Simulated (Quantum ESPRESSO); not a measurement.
# Counting the atoms in a cell of AlV₃

AlV₃, cubic, space group Pm3̄n (No. 223), with a = 4.701 Å. The picture shows the structure after relaxing cell and atoms with PBEsol with D3(BJ) dispersion in Quantum ESPRESSO.

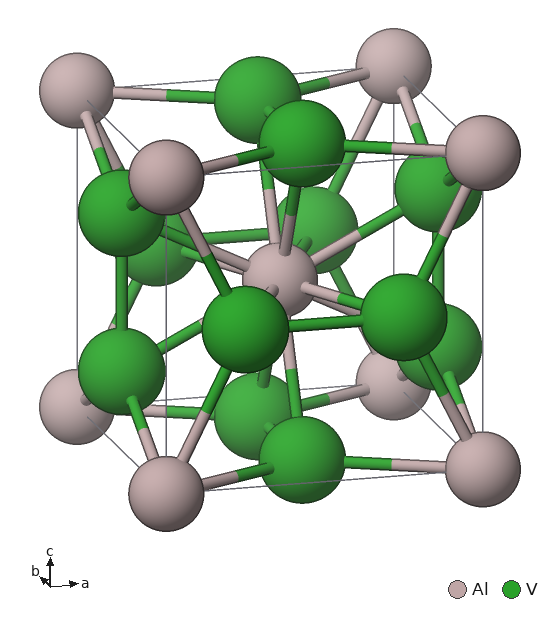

The picture shows more atoms than one cell owns: a corner is shared by eight cells, an edge by four and a face by two. That gives:

| element | place | drawn | share of each | atoms |
| --- | --- | --- | --- | --- |
| Al | at a corner | 8 | 1/8 | 1 |
| Al | inside | 1 | 1 | 1 |
| V | on a face | 12 | 1/2 | 6 |

So the cell holds 2 Al and 6 V, which is two formula units of AlV₃.

Its volume is 103.87 Å³ and the atoms in it weigh 359.61 u, so the density is 359.61 × 1.6605 / 103.87 = 5.75 g/cm³.

The structure is taken as given: this run doesn't tell whether it is the form that the compound takes at room conditions.

The run (Quantum ESPRESSO's pw.x, cell relaxation, PBEsol+D3(BJ), spin-polarised, AlV3, 8 atoms, k-mesh 6×6×6, cutoff 1142.9 eV) took 12 min on 4 MPI ranks of Arm Neoverse V2, shared host.

[This study's Quantum ESPRESSO runs used version 7.5.]
